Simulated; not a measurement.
# B₂H (quartet): wB97M-V, HSE06 over a scan of the distance B1–B2, 6-31G, part 2 of 2

Gaussian basis; 6-31G, all electrons in the functionals.

**12. wB97M-V, 5.189 Å**

File in.yaml:

```yaml
crystal:
  periodic: [false, false, false]
  atoms:
    - {symbol: B, position_ang: [0.000000, 0.000000, 1.336918]}
    - {symbol: B, position_ang: [0.000000, 0.000000, -3.852082]}
    - {symbol: H, position_ang: [0.000000, 0.000000, 2.515165]}
basis:
  gaussian: {orbitals: 6-31G}
magnetization: {spin_polarized: true, initial_magnetization: 3}
hamiltonian: {xc: {name: wB97M-V}}
output: {forces: true, orbitals: {seedname: orbitals}}
```

Launch:

```sh
$ dft run in.yaml --threads 1 --pin off --events-out ev --progress --plain --max-ram 2393MiB
```

Log, cut to the lines that bear on the results:

```text
Functional definition: wB97M-V
  name "wB97M-V"
  cite "Mardirossian & Head-Gordon, J. Chem. Phys. 144, 214110 (2016) doi:10.1063/1.4952647"
  cite "Becke, J. Chem. Phys. 107, 8554 (1997) doi:10.1063/1.475007"
  cite "Vydrov & Van Voorhis, J. Chem. Phys. 133, 244103 (2010) doi:10.1063/1.3521275"
  # Of w^i u^j: cxij and so on, Table III.
[...]
  gx(w, u) = 1 - cx + cx01*u + cx10*w
  gss(w, u) = css00 + css04*u^4 + css10*w + css20*w^2 + css43*w^4*u^3
  gos(w, u) = cos00 + cos10*w + (cos20 + cos21*u)*w^2 + (cos60 + cos61*u)*w^6
[...]
      + integral(e_c_pw_mod_opposite_spin*gos(b97_w_opposite, b97_u_opposite)) + vv10(b, c)
284 factors; integrals over basis functions are off by at most 2.6e-4 eV
91 factors; integrals over basis functions are off by at most 1.3e-5 eV
[...]
mean field -1356.50984736 eV, -49.8508174151 hartree, gradient 1.6e-10 eV, S^2 3.750339; 3 other end points of the search recorded, 0 dependent functions left out
[...]
reference -1356.50988242 eV, -49.8508187034 hartree; 7, 4 occupied and 13, 16 virtual orbitals, 284 factors
Total energy: -1356.50988242 eV, -49.8508187034 hartree
Atom 0 at     0.000000     0.000000     1.336918 Å, force    -0.000000    -0.000000    -0.477423 eV/Å
Atom 1 at     0.000000     0.000000    -3.852082 Å, force     0.000000     0.000000     0.008989 eV/Å
Atom 2 at     0.000000     0.000000     2.515165 Å, force     0.000000     0.000000     0.468435 eV/Å
Dipole moment:     0.000000    -0.000000     0.051028 e Å
```

It took 12 s on 1 thread of Arm Neoverse V1, shared host.

From the report: ⟨S²⟩ of the determinant 3.750 (pure quartet: 3.75).

From 1.520 Å: +124.4 kcal/mol.

**13. HSE06, 1.235 Å**

File in.yaml:

```yaml
crystal:
  periodic: [false, false, false]
  atoms:
    - {symbol: B, position_ang: [0.000000, 0.000000, 0.018918]}
    - {symbol: B, position_ang: [0.000000, 0.000000, -1.216082]}
    - {symbol: H, position_ang: [0.000000, 0.000000, 1.197165]}
basis:
  gaussian: {orbitals: 6-31G}
magnetization: {spin_polarized: true, initial_magnetization: 3}
hamiltonian: {xc: {name: HSE06}}
```

Same command.

Log, cut to the lines that bear on the results:

```text
Functional definition: HSE06
  name "HSE06"
  cite "Heyd, Scuseria & Ernzerhof, J. Chem. Phys. 118, 8207 (2003) doi:10.1063/1.1564060"
  cite "Krukau, Vydrov, Izmaylov & Scuseria, J. Chem. Phys. 125, 224106 (2006) doi:10.1063/1.2404663"
  cite "Heyd & Scuseria, J. Chem. Phys. 120, 7274 (2004) doi:10.1063/1.1668634"
  cite "Ernzerhof & Perdew, J. Chem. Phys. 109, 3313 (1998) doi:10.1063/1.476928"
  cite "Perdew, Burke & Ernzerhof, Phys. Rev. Lett. 77, 3865 (1996) doi:10.1103/PhysRevLett.77.3865"
  parent pbe
[...]
  # The whole range is PBE's own exchange, as in plane waves. The composition of these papers is wPBEh.
[...]
284 factors; integrals over basis functions are off by at most 1.9e-4 eV
37 factors; integrals over basis functions are off by at most 3.7e-7 eV
[...]
mean field -1358.32496488 eV, -49.9175217534 hartree, gradient 3.3e-5 eV, S^2 3.752717; 0 other end points of the search recorded, 0 dependent functions left out
reference -1358.32499262 eV, -49.9175227730 hartree; 7, 4 occupied and 13, 16 virtual orbitals, 284 factors
Total energy: -1358.32499262 eV, -49.9175227730 hartree
```

Wall time 0.51 s (1 thread of Arm Neoverse V1, shared host).

From the report: ⟨S²⟩ of the determinant 3.753 (pure quartet: 3.75).

**14. HSE06, 1.335 Å**

File in.yaml:

```yaml
crystal:
  periodic: [false, false, false]
  atoms:
    - {symbol: B, position_ang: [0.000000, 0.000000, 0.052251]}
    - {symbol: B, position_ang: [0.000000, 0.000000, -1.282749]}
    - {symbol: H, position_ang: [0.000000, 0.000000, 1.230498]}
basis:
  gaussian: {orbitals: 6-31G}
magnetization: {spin_polarized: true, initial_magnetization: 3}
hamiltonian: {xc: {name: HSE06}}
```

The command is unchanged.

Log, cut to the lines that bear on the results:

```text
Functional definition: HSE06
  name "HSE06"
  cite "Heyd, Scuseria & Ernzerhof, J. Chem. Phys. 118, 8207 (2003) doi:10.1063/1.1564060"
  cite "Krukau, Vydrov, Izmaylov & Scuseria, J. Chem. Phys. 125, 224106 (2006) doi:10.1063/1.2404663"
  cite "Heyd & Scuseria, J. Chem. Phys. 120, 7274 (2004) doi:10.1063/1.1668634"
  cite "Ernzerhof & Perdew, J. Chem. Phys. 109, 3313 (1998) doi:10.1063/1.476928"
  cite "Perdew, Burke & Ernzerhof, Phys. Rev. Lett. 77, 3865 (1996) doi:10.1103/PhysRevLett.77.3865"
  parent pbe
[...]
  # The whole range is PBE's own exchange, as in plane waves. The composition of these papers is wPBEh.
[...]
284 factors; integrals over basis functions are off by at most 2.0e-4 eV
37 factors; integrals over basis functions are off by at most 3.7e-7 eV
[...]
mean field -1359.84644218 eV, -49.9734350129 hartree, gradient 4.6e-5 eV, S^2 3.752647; 0 other end points of the search recorded, 0 dependent functions left out
reference -1359.84647045 eV, -49.9734360521 hartree; 7, 4 occupied and 13, 16 virtual orbitals, 284 factors
Total energy: -1359.84647045 eV, -49.9734360521 hartree
```

It took 0.51 s on 1 thread of Arm Neoverse V1, shared host.

From the report: ⟨S²⟩ of the determinant 3.753 (pure quartet: 3.75).

**15. HSE06, 1.520 Å**

File in.yaml:

```yaml
crystal:
  periodic: [false, false, false]
  atoms:
    - {symbol: B, position_ang: [0.000000, 0.000000, 0.114060]}
    - {symbol: B, position_ang: [0.000000, 0.000000, -1.406367]}
    - {symbol: H, position_ang: [0.000000, 0.000000, 1.292307]}
basis:
  gaussian: {orbitals: 6-31G}
magnetization: {spin_polarized: true, initial_magnetization: 3}
hamiltonian: {xc: {name: HSE06}}
```

The command is unchanged.

Log, cut to the lines that bear on the results:

```text
Functional definition: HSE06
  name "HSE06"
  cite "Heyd, Scuseria & Ernzerhof, J. Chem. Phys. 118, 8207 (2003) doi:10.1063/1.1564060"
  cite "Krukau, Vydrov, Izmaylov & Scuseria, J. Chem. Phys. 125, 224106 (2006) doi:10.1063/1.2404663"
  cite "Heyd & Scuseria, J. Chem. Phys. 120, 7274 (2004) doi:10.1063/1.1668634"
  cite "Ernzerhof & Perdew, J. Chem. Phys. 109, 3313 (1998) doi:10.1063/1.476928"
  cite "Perdew, Burke & Ernzerhof, Phys. Rev. Lett. 77, 3865 (1996) doi:10.1103/PhysRevLett.77.3865"
  parent pbe
[...]
  # The whole range is PBE's own exchange, as in plane waves. The composition of these papers is wPBEh.
[...]
284 factors; integrals over basis functions are off by at most 2.3e-4 eV
38 factors; integrals over basis functions are off by at most 3.7e-7 eV
[...]
mean field -1360.74911266 eV, -50.0066075415 hartree, gradient 5.7e-5 eV, S^2 3.752646; 0 other end points of the search recorded, 0 dependent functions left out
reference -1360.74914142 eV, -50.0066085981 hartree; 7, 4 occupied and 13, 16 virtual orbitals, 284 factors
Total energy: -1360.74914142 eV, -50.0066085981 hartree
```

It took 0.51 s on 1 thread of Arm Neoverse V1, shared host.

From the report: ⟨S²⟩ of the determinant 3.753 (pure quartet: 3.75).

**16. HSE06, 1.646 Å**

File in.yaml:

```yaml
crystal:
  periodic: [false, false, false]
  atoms:
    - {symbol: B, position_ang: [0.000000, 0.000000, 0.155918]}
    - {symbol: B, position_ang: [0.000000, 0.000000, -1.490082]}
    - {symbol: H, position_ang: [0.000000, 0.000000, 1.334165]}
basis:
  gaussian: {orbitals: 6-31G}
magnetization: {spin_polarized: true, initial_magnetization: 3}
hamiltonian: {xc: {name: HSE06}}
```

Same command.

Log, cut to the lines that bear on the results:

```text
Functional definition: HSE06
  name "HSE06"
  cite "Heyd, Scuseria & Ernzerhof, J. Chem. Phys. 118, 8207 (2003) doi:10.1063/1.1564060"
  cite "Krukau, Vydrov, Izmaylov & Scuseria, J. Chem. Phys. 125, 224106 (2006) doi:10.1063/1.2404663"
  cite "Heyd & Scuseria, J. Chem. Phys. 120, 7274 (2004) doi:10.1063/1.1668634"
  cite "Ernzerhof & Perdew, J. Chem. Phys. 109, 3313 (1998) doi:10.1063/1.476928"
  cite "Perdew, Burke & Ernzerhof, Phys. Rev. Lett. 77, 3865 (1996) doi:10.1103/PhysRevLett.77.3865"
  parent pbe
[...]
  # The whole range is PBE's own exchange, as in plane waves. The composition of these papers is wPBEh.
[...]
284 factors; integrals over basis functions are off by at most 2.4e-4 eV
38 factors; integrals over basis functions are off by at most 3.8e-7 eV
[...]
mean field -1360.56864121 eV, -49.9999753379 hartree, gradient 4.9e-5 eV, S^2 3.752850; 0 other end points of the search recorded, 0 dependent functions left out
reference -1360.56867011 eV, -49.9999764000 hartree; 7, 4 occupied and 13, 16 virtual orbitals, 284 factors
Total energy: -1360.56867011 eV, -49.9999764000 hartree
```

Run time: 0.51 s. Hardware: 1 thread of Arm Neoverse V1, shared host.

From the report: ⟨S²⟩ of the determinant 3.753 (pure quartet: 3.75).

From 1.520 Å: +4.2 kcal/mol.

**17. HSE06, 1.895 Å**

File in.yaml:

```yaml
crystal:
  periodic: [false, false, false]
  atoms:
    - {symbol: B, position_ang: [0.000000, 0.000000, 0.238918]}
    - {symbol: B, position_ang: [0.000000, 0.000000, -1.656082]}
    - {symbol: H, position_ang: [0.000000, 0.000000, 1.417165]}
basis:
  gaussian: {orbitals: 6-31G}
magnetization: {spin_polarized: true, initial_magnetization: 3}
hamiltonian: {xc: {name: HSE06}}
```

The command is unchanged.

Log, cut to the lines that bear on the results:

```text
Functional definition: HSE06
  name "HSE06"
  cite "Heyd, Scuseria & Ernzerhof, J. Chem. Phys. 118, 8207 (2003) doi:10.1063/1.1564060"
  cite "Krukau, Vydrov, Izmaylov & Scuseria, J. Chem. Phys. 125, 224106 (2006) doi:10.1063/1.2404663"
  cite "Heyd & Scuseria, J. Chem. Phys. 120, 7274 (2004) doi:10.1063/1.1668634"
  cite "Ernzerhof & Perdew, J. Chem. Phys. 109, 3313 (1998) doi:10.1063/1.476928"
  cite "Perdew, Burke & Ernzerhof, Phys. Rev. Lett. 77, 3865 (1996) doi:10.1103/PhysRevLett.77.3865"
  parent pbe
[...]
  # The whole range is PBE's own exchange, as in plane waves. The composition of these papers is wPBEh.
[...]
284 factors; integrals over basis functions are off by at most 2.5e-4 eV
39 factors; integrals over basis functions are off by at most 3.7e-7 eV
[...]
mean field -1359.42992608 eV, -49.9581283286 hartree, gradient 7.0e-5 eV, S^2 3.754833; 0 other end points of the search recorded, 0 dependent functions left out
reference -1359.42995524 eV, -49.9581294005 hartree; 7, 4 occupied and 13, 16 virtual orbitals, 284 factors
Total energy: -1359.42995524 eV, -49.9581294005 hartree
```

Run time: 0.51 s. Hardware: 1 thread of Arm Neoverse V1, shared host.

From the report: ⟨S²⟩ of the determinant 3.755 (pure quartet: 3.75).

From 1.520 Å: +30.4 kcal/mol.

**18. HSE06, 2.063 Å**

File in.yaml:

```yaml
crystal:
  periodic: [false, false, false]
  atoms:
    - {symbol: B, position_ang: [0.000000, 0.000000, 0.294918]}
    - {symbol: B, position_ang: [0.000000, 0.000000, -1.768082]}
    - {symbol: H, position_ang: [0.000000, 0.000000, 1.473165]}
basis:
  gaussian: {orbitals: 6-31G}
magnetization: {spin_polarized: true, initial_magnetization: 3}
hamiltonian: {xc: {name: HSE06}}
```

The command is unchanged.

Log, cut to the lines that bear on the results:

```text
Functional definition: HSE06
  name "HSE06"
  cite "Heyd, Scuseria & Ernzerhof, J. Chem. Phys. 118, 8207 (2003) doi:10.1063/1.1564060"
  cite "Krukau, Vydrov, Izmaylov & Scuseria, J. Chem. Phys. 125, 224106 (2006) doi:10.1063/1.2404663"
  cite "Heyd & Scuseria, J. Chem. Phys. 120, 7274 (2004) doi:10.1063/1.1668634"
  cite "Ernzerhof & Perdew, J. Chem. Phys. 109, 3313 (1998) doi:10.1063/1.476928"
  cite "Perdew, Burke & Ernzerhof, Phys. Rev. Lett. 77, 3865 (1996) doi:10.1103/PhysRevLett.77.3865"
  parent pbe
[...]
  # The whole range is PBE's own exchange, as in plane waves. The composition of these papers is wPBEh.
[...]
284 factors; integrals over basis functions are off by at most 2.5e-4 eV
39 factors; integrals over basis functions are off by at most 3.7e-7 eV
[...]
mean field -1358.48966550 eV, -49.9235743898 hartree, gradient 5.5e-5 eV, S^2 3.759254; 1 other end points of the search recorded, 0 dependent functions left out
reference -1358.48969488 eV, -49.9235754696 hartree; 7, 4 occupied and 13, 16 virtual orbitals, 284 factors
Total energy: -1358.48969488 eV, -49.9235754696 hartree
```

Wall time 0.54 s (1 thread of Arm Neoverse V1, shared host).

From the report: ⟨S²⟩ of the determinant 3.759 (pure quartet: 3.75).

From 1.520 Å: +52.1 kcal/mol.

**19. HSE06, 2.467 Å**

File in.yaml:

```yaml
crystal:
  periodic: [false, false, false]
  atoms:
    - {symbol: B, position_ang: [0.000000, 0.000000, 0.429584]}
    - {symbol: B, position_ang: [0.000000, 0.000000, -2.037416]}
    - {symbol: H, position_ang: [0.000000, 0.000000, 1.607831]}
basis:
  gaussian: {orbitals: 6-31G}
magnetization: {spin_polarized: true, initial_magnetization: 3}
hamiltonian: {xc: {name: HSE06}}
```

Same command.

Log, cut to the lines that bear on the results:

```text
Functional definition: HSE06
  name "HSE06"
  cite "Heyd, Scuseria & Ernzerhof, J. Chem. Phys. 118, 8207 (2003) doi:10.1063/1.1564060"
  cite "Krukau, Vydrov, Izmaylov & Scuseria, J. Chem. Phys. 125, 224106 (2006) doi:10.1063/1.2404663"
  cite "Heyd & Scuseria, J. Chem. Phys. 120, 7274 (2004) doi:10.1063/1.1668634"
  cite "Ernzerhof & Perdew, J. Chem. Phys. 109, 3313 (1998) doi:10.1063/1.476928"
  cite "Perdew, Burke & Ernzerhof, Phys. Rev. Lett. 77, 3865 (1996) doi:10.1103/PhysRevLett.77.3865"
  parent pbe
[...]
  # The whole range is PBE's own exchange, as in plane waves. The composition of these papers is wPBEh.
[...]
284 factors; integrals over basis functions are off by at most 2.5e-4 eV
39 factors; integrals over basis functions are off by at most 3.8e-7 eV
[...]
mean field -1356.60554382 eV, -49.8543341950 hartree, gradient 4.5e-6 eV, S^2 3.775876; 4 other end points of the search recorded, 0 dependent functions left out
reference -1356.60557374 eV, -49.8543352946 hartree; 7, 4 occupied and 13, 16 virtual orbitals, 284 factors
Total energy: -1356.60557374 eV, -49.8543352946 hartree
```

Wall time 1.9 s (1 thread of Arm Neoverse V1, shared host).

From the report: ⟨S²⟩ of the determinant 3.776 (pure quartet: 3.75).

From 1.520 Å: +95.6 kcal/mol.

**20. HSE06, 2.858 Å**

File in.yaml:

```yaml
crystal:
  periodic: [false, false, false]
  atoms:
    - {symbol: B, position_ang: [0.000000, 0.000000, 0.559918]}
    - {symbol: B, position_ang: [0.000000, 0.000000, -2.298082]}
    - {symbol: H, position_ang: [0.000000, 0.000000, 1.738165]}
basis:
  gaussian: {orbitals: 6-31G}
magnetization: {spin_polarized: true, initial_magnetization: 3}
hamiltonian: {xc: {name: HSE06}}
```

Same command.

Log, cut to the lines that bear on the results:

```text
Functional definition: HSE06
  name "HSE06"
  cite "Heyd, Scuseria & Ernzerhof, J. Chem. Phys. 118, 8207 (2003) doi:10.1063/1.1564060"
  cite "Krukau, Vydrov, Izmaylov & Scuseria, J. Chem. Phys. 125, 224106 (2006) doi:10.1063/1.2404663"
  cite "Heyd & Scuseria, J. Chem. Phys. 120, 7274 (2004) doi:10.1063/1.1668634"
  cite "Ernzerhof & Perdew, J. Chem. Phys. 109, 3313 (1998) doi:10.1063/1.476928"
  cite "Perdew, Burke & Ernzerhof, Phys. Rev. Lett. 77, 3865 (1996) doi:10.1103/PhysRevLett.77.3865"
  parent pbe
[...]
  # The whole range is PBE's own exchange, as in plane waves. The composition of these papers is wPBEh.
[...]
284 factors; integrals over basis functions are off by at most 2.5e-4 eV
39 factors; integrals over basis functions are off by at most 3.8e-7 eV
[...]
mean field -1355.72890552 eV, -49.8221183318 hartree, gradient 9.0e-6 eV, S^2 3.766678; 3 other end points of the search recorded, 0 dependent functions left out
reference -1355.72893331 eV, -49.8221193532 hartree; 7, 4 occupied and 13, 16 virtual orbitals, 284 factors
Total energy: -1355.72893331 eV, -49.8221193532 hartree
```

Wall time 0.93 s (1 thread of Arm Neoverse V1, shared host).

From the report: ⟨S²⟩ of the determinant 3.767 (pure quartet: 3.75).

From 1.520 Å: +115.8 kcal/mol.

**21. HSE06, 3.299 Å**

File in.yaml:

```yaml
crystal:
  periodic: [false, false, false]
  atoms:
    - {symbol: B, position_ang: [0.000000, 0.000000, 0.706918]}
    - {symbol: B, position_ang: [0.000000, 0.000000, -2.592082]}
    - {symbol: H, position_ang: [0.000000, 0.000000, 1.885165]}
basis:
  gaussian: {orbitals: 6-31G}
magnetization: {spin_polarized: true, initial_magnetization: 3}
hamiltonian: {xc: {name: HSE06}}
```

The command is unchanged.

Log, cut to the lines that bear on the results:

```text
Functional definition: HSE06
  name "HSE06"
  cite "Heyd, Scuseria & Ernzerhof, J. Chem. Phys. 118, 8207 (2003) doi:10.1063/1.1564060"
  cite "Krukau, Vydrov, Izmaylov & Scuseria, J. Chem. Phys. 125, 224106 (2006) doi:10.1063/1.2404663"
  cite "Heyd & Scuseria, J. Chem. Phys. 120, 7274 (2004) doi:10.1063/1.1668634"
  cite "Ernzerhof & Perdew, J. Chem. Phys. 109, 3313 (1998) doi:10.1063/1.476928"
  cite "Perdew, Burke & Ernzerhof, Phys. Rev. Lett. 77, 3865 (1996) doi:10.1103/PhysRevLett.77.3865"
  parent pbe
[...]
  # The whole range is PBE's own exchange, as in plane waves. The composition of these papers is wPBEh.
[...]
284 factors; integrals over basis functions are off by at most 2.6e-4 eV
39 factors; integrals over basis functions are off by at most 3.8e-7 eV
[...]
mean field -1355.41023359 eV, -49.8104073544 hartree, gradient 5.5e-6 eV, S^2 3.753613; 2 other end points of the search recorded, 0 dependent functions left out
reference -1355.41026034 eV, -49.8104083373 hartree; 7, 4 occupied and 13, 16 virtual orbitals, 284 factors
Total energy: -1355.41026034 eV, -49.8104083373 hartree
```

Run time: 0.96 s. Hardware: 1 thread of Arm Neoverse V1, shared host.

From the report: ⟨S²⟩ of the determinant 3.754 (pure quartet: 3.75).

From 1.520 Å: +123.1 kcal/mol.

**22. HSE06, 4.018 Å**

File in.yaml:

```yaml
crystal:
  periodic: [false, false, false]
  atoms:
    - {symbol: B, position_ang: [0.000000, 0.000000, 0.946584]}
    - {symbol: B, position_ang: [0.000000, 0.000000, -3.071416]}
    - {symbol: H, position_ang: [0.000000, 0.000000, 2.124831]}
basis:
  gaussian: {orbitals: 6-31G}
magnetization: {spin_polarized: true, initial_magnetization: 3}
hamiltonian: {xc: {name: HSE06}}
```

Launched as before.

Log, cut to the lines that bear on the results:

```text
Functional definition: HSE06
  name "HSE06"
  cite "Heyd, Scuseria & Ernzerhof, J. Chem. Phys. 118, 8207 (2003) doi:10.1063/1.1564060"
  cite "Krukau, Vydrov, Izmaylov & Scuseria, J. Chem. Phys. 125, 224106 (2006) doi:10.1063/1.2404663"
  cite "Heyd & Scuseria, J. Chem. Phys. 120, 7274 (2004) doi:10.1063/1.1668634"
  cite "Ernzerhof & Perdew, J. Chem. Phys. 109, 3313 (1998) doi:10.1063/1.476928"
  cite "Perdew, Burke & Ernzerhof, Phys. Rev. Lett. 77, 3865 (1996) doi:10.1103/PhysRevLett.77.3865"
  parent pbe
[...]
  # The whole range is PBE's own exchange, as in plane waves. The composition of these papers is wPBEh.
[...]
284 factors; integrals over basis functions are off by at most 2.6e-4 eV
39 factors; integrals over basis functions are off by at most 3.8e-7 eV
[...]
mean field -1355.29163867 eV, -49.8060490713 hartree, gradient 9.7e-6 eV, S^2 3.750444; 3 other end points of the search recorded, 0 dependent functions left out
reference -1355.29166784 eV, -49.8060501433 hartree; 7, 4 occupied and 13, 16 virtual orbitals, 284 factors
Total energy: -1355.29166784 eV, -49.8060501433 hartree
```

Run time: 2 s. Hardware: 1 thread of Arm Neoverse V1, shared host.

From the report: ⟨S²⟩ of the determinant 3.750 (pure quartet: 3.75).

From 1.520 Å: +125.9 kcal/mol.

**23. HSE06, 5.189 Å**

File in.yaml:

```yaml
crystal:
  periodic: [false, false, false]
  atoms:
    - {symbol: B, position_ang: [0.000000, 0.000000, 1.336918]}
    - {symbol: B, position_ang: [0.000000, 0.000000, -3.852082]}
    - {symbol: H, position_ang: [0.000000, 0.000000, 2.515165]}
basis:
  gaussian: {orbitals: 6-31G}
magnetization: {spin_polarized: true, initial_magnetization: 3}
hamiltonian: {xc: {name: HSE06}}
```

Launched as before.

Log, cut to the lines that bear on the results:

```text
Functional definition: HSE06
  name "HSE06"
  cite "Heyd, Scuseria & Ernzerhof, J. Chem. Phys. 118, 8207 (2003) doi:10.1063/1.1564060"
  cite "Krukau, Vydrov, Izmaylov & Scuseria, J. Chem. Phys. 125, 224106 (2006) doi:10.1063/1.2404663"
  cite "Heyd & Scuseria, J. Chem. Phys. 120, 7274 (2004) doi:10.1063/1.1668634"
  cite "Ernzerhof & Perdew, J. Chem. Phys. 109, 3313 (1998) doi:10.1063/1.476928"
  cite "Perdew, Burke & Ernzerhof, Phys. Rev. Lett. 77, 3865 (1996) doi:10.1103/PhysRevLett.77.3865"
  parent pbe
[...]
  # The whole range is PBE's own exchange, as in plane waves. The composition of these papers is wPBEh.
[...]
284 factors; integrals over basis functions are off by at most 2.6e-4 eV
40 factors; integrals over basis functions are off by at most 3.9e-7 eV
[...]
mean field -1355.26241404 eV, -49.8049750862 hartree, gradient 1.0e-6 eV, S^2 3.750263; 5 other end points of the search recorded, 0 dependent functions left out
reference -1355.26244725 eV, -49.8049763066 hartree; 7, 4 occupied and 13, 16 virtual orbitals, 284 factors
Total energy: -1355.26244725 eV, -49.8049763066 hartree
```

Run time: 4.2 s. Hardware: 1 thread of Arm Neoverse V1, shared host.

From the report: ⟨S²⟩ of the determinant 3.750 (pure quartet: 3.75).

From 1.520 Å: +126.5 kcal/mol.

**24. Against the wave-function levels**

The yardstick is full CI for this spin, exact in this basis with these frozen cores. It comes from earlier runs at the same points. Energies in kcal/mol, counted from 1.520 Å; blanks weren't run or aren't comparable.

```tsv
level	1.235 Å	1.335 Å	1.520 Å	1.646 Å	1.895 Å	2.063 Å	2.467 Å	2.858 Å	3.299 Å	4.018 Å	5.189 Å
FCI	61.1	24.0	0.0	2.2	24.6	43.3	80.4	97.9	103.9	105.9	106.4
wB97M-V	54.8	20.1	0.0	4.7	31.9	54.5	99.5	116.5	121.8	123.8	124.4
HSE06	55.9	20.8	0.0	4.2	30.4	52.1	95.6	115.8	123.1	125.9	126.5
```

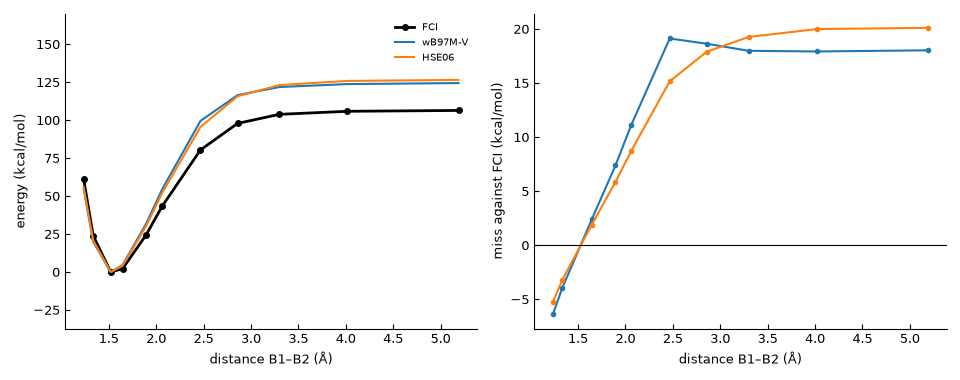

Left: the curves (the axis may cut off levels that run far away). Right: misses against FCI, in the same colours.

Largest miss and mean time a point (FCI took 6.2 s a point; shared hosts):

```tsv
level	largest miss (kcal/mol)	where	time a point
wB97M-V	+19.1	2.467 Å	3.6 s
HSE06	+20.1	5.189 Å	1.2 s
```

**25. What came out**

What follows sums up all 2 parts.

| quantity | value |
| --- | --- |
| span of the FCI curve | 106.4 kcal/mol |
| largest miss, wB97M-V | +19.1 kcal/mol (2.467 Å) |
| largest miss, HSE06 | +20.1 kcal/mol (5.189 Å) |

What this shows: Of the functionals, wB97M-V keep the smallest largest miss at the points compared (at most 19.1 kcal/mol) and HSE06 strays most (20.1 kcal/mol, at 5.189 Å). Functionals and the yardstick converge differently with the basis, so part of each miss in 6-31G is the basis.
